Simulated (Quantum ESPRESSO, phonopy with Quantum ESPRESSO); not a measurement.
Consider MgO (Periclase), space group Fm-3m.

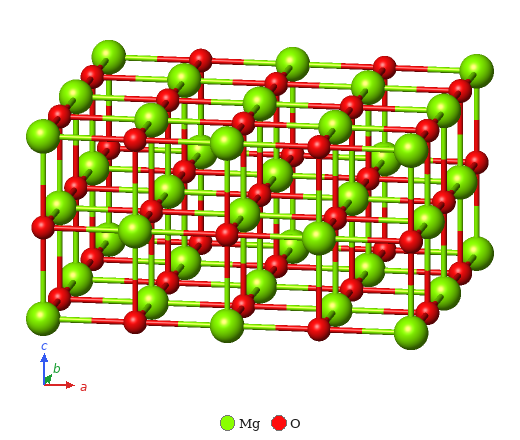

The structure (magnesium green, oxygen red). 2×2×1 conventional cells are drawn. Some periodic images of atoms are drawn too.

It takes space group Fm-3m (No. 225, cubic). The conventional cell has a = 4.160 Å, b = 4.160 Å, c = 4.160 Å, α = 90.00°, β = 90.00°, γ = 90.00°. Mg has 6 O at 2.08 Å nearest. Nearest to O lie 6 Mg at 2.08 Å. Farther neighbours and most contacts between anions are not listed.

```
Mg O
1.0
    -2.08016    0.00000    2.08016
     0.00000    2.08016    2.08016
    -2.08016    2.08016    0.00000
Mg O
1 1
Direct
  0.00000 0.00000 0.00000
  0.50000 0.50000 0.50000
```

Method: DFT LDA, scalar-relativistic, plane waves, PseudoDojo norm-conserving pseudopotentials (Quantum ESPRESSO 7.5). Run with cutoff 84 Ry, 10×10×10 k-mesh, fixed occupations, acoustic sum rule “simple”.

Degenerate modes summed, no LO-TO term.

The database entry behind the starting cell differs from later determinations by our own check (about 0.1 % long), so it need not match the best structure at ambient conditions.

Question: Predict the infrared spectrum.

2 atoms give 3 optical modes at Γ; symmetry groups them and decides which can show, and 1 distinct line is stronger than 1 % of the strongest. The crystal has an inversion centre, so only odd (u) modes absorb infrared light. The strongest infrared line lies at 409 cm⁻¹ (T1u).

Lines of the infrared spectrum (strongest = 100):

| position (cm⁻¹) | lines merged | label | IR intensity, relative |
| --- | --- | --- | --- |
| 409 | 3 | T1u | 100 |

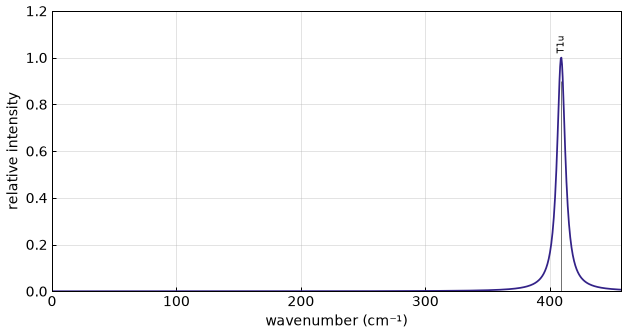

The infrared spectrum, broadened with Lorentzians of width 8 cm⁻¹; bars mark the lines.

Measured cost of this study's runs, whether or not they are used above (LDA, MgO, 2 atoms, k-mesh 10×10×10, cutoff 84 Ry), on shared hosts:

| program | run | q-mesh | hardware | wall time |
| --- | --- | --- | --- | --- |
| Quantum ESPRESSO's pw.x | SCF | – | 4 MPI ranks of Intel Xeon at 2.60GHz (Ice Lake) | 4.1 s |
| Quantum ESPRESSO's ph.x | phonons by linear response | 2×2×2 | 4 MPI ranks of Intel Xeon at 2.60GHz (Ice Lake) | 3.3 min |
| Quantum ESPRESSO's dynmat.x | zone-centre modes, IR and Raman | – | 1 thread of Intel Xeon at 2.60GHz (Ice Lake) | 0.6 s |

Each time is that of one step. Some steps read the files of earlier runs, which need not all be listed here.

[Host names and launcher messages were left out of these logs when they were recorded.]

[Logs are printed without paths, hosts, clocks, repeated set-up lines and the standing remarks that a program may print on its own settings, such as how far it seeks lower states.]

[Hosts, paths, dates, database ids (printed as entryN), source tags and the programs' standing remarks are cut or masked in the printed files.]
